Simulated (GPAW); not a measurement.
# Al: how losses change with momentum transfer

Aluminum (Al), space group Fm3̄m (No. 225), a = 4.050 Å. GPAW computed the loss function with LDA in the random-phase approximation, with local fields, on 15 × 15 × 15 k-points and with Lorentzian lines of 0.30 eV full width. Each curve belongs to one momentum that the fast electron hands over, and is widened by a Gaussian of 0.8 eV, much as a spectrometer would do.

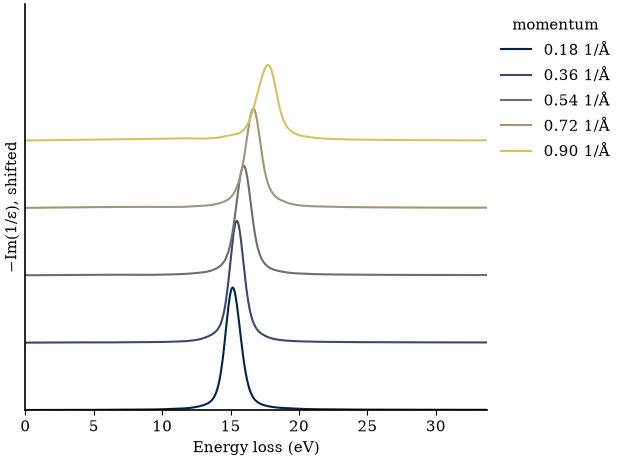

| momentum (1/Å) | highest point (eV) | its height |
| --- | --- | --- |
| 0.18 | 15.2 | 13.57 |
| 0.36 | 15.5 | 13.49 |
| 0.54 | 16.0 | 12.13 |
| 0.72 | 16.7 | 11.00 |
| 0.90 | 17.8 | 8.37 |

The highest point moves up with momentum, from 15.2 to 17.8 eV. Such a step can come from weight that passes from one maximum to another, rather than from one excitation that shifts. The momentum points along a body diagonal of the cube.

The run also holds a curve at 1.07 1/Å, not shown here. Small ripples in the curves can come from the mesh.

Measured cost of this study's runs, whether or not they are used above (GPAW, LDA, Al, 1 atom, cutoff 500 eV), all on 1 thread of Arm Neoverse V1, shared host:

| run | k-mesh | local-field cutoff | wall time |
| --- | --- | --- | --- |
| SCF | 9×9×9 | – | 2.5 s |
| states at fixed density | 15×15×15 | – | 17 s |
| loss spectrum | 15×15×15 | 50 eV | 28 s |

Each time is that of one step. Some steps read the files of earlier runs, which need not all be listed here.
